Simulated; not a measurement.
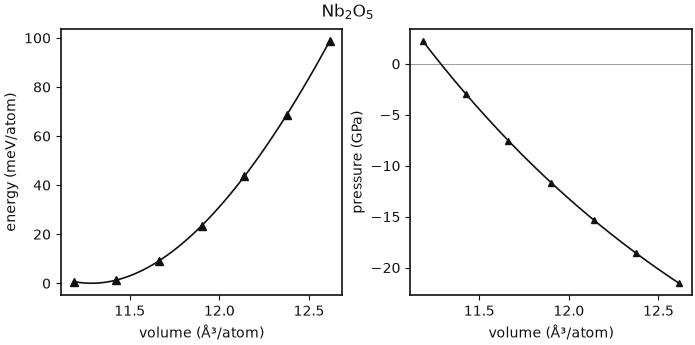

How it was computed, with an electronic-structure code: all-electron LAPW DFT, no spin polarisation; energies at scaled volumes of the given cell, shape and fractions fixed, counted from the fit's minimum, third-order Birch-Murnaghan fit. Level: PBEsol.

- k mesh: 7×7×5
- occupations: Fermi–Dirac
- smearing width: 0.05 eV
- potentials: all electron LAPW, scalar relativistic
- program settings: basis error eV/atom 0.001

Cell as given: a = 4.056 Å, b = 4.056 Å, c = 5.845 Å, α = 111.41°, β = 111.41°, γ = 80.70°; 7 atoms.

**Figure.** Energy and pressure against volume for Nb₂O₅, space group C2 (No. 5).

A third-order Birch–Murnaghan fit gives V0 = 11.29 Å³/atom, B0 = 246 GPa and B′ = 4.4. The energy rises from 0.68 meV/atom at volume 11.19 Å³/atom to 98.62 meV/atom at 12.61 Å³/atom. The pressure falls from 2.21 GPa at volume 11.19 Å³/atom to −21.53 GPa at 12.61 Å³/atom, and changes sign near 11.29 Å³/atom.

Limits of the calculation: shape and atomic fractions are frozen while scaling, which makes layered, chain and framework solids too stiff.

Cost: the PBEsol equation of state behind this (7 atoms in its input) took 9.2 min of wall time on 4 threads of Intel Xeon Platinum 8375C (Ice Lake). The host was shared with other jobs. The program was a development build.
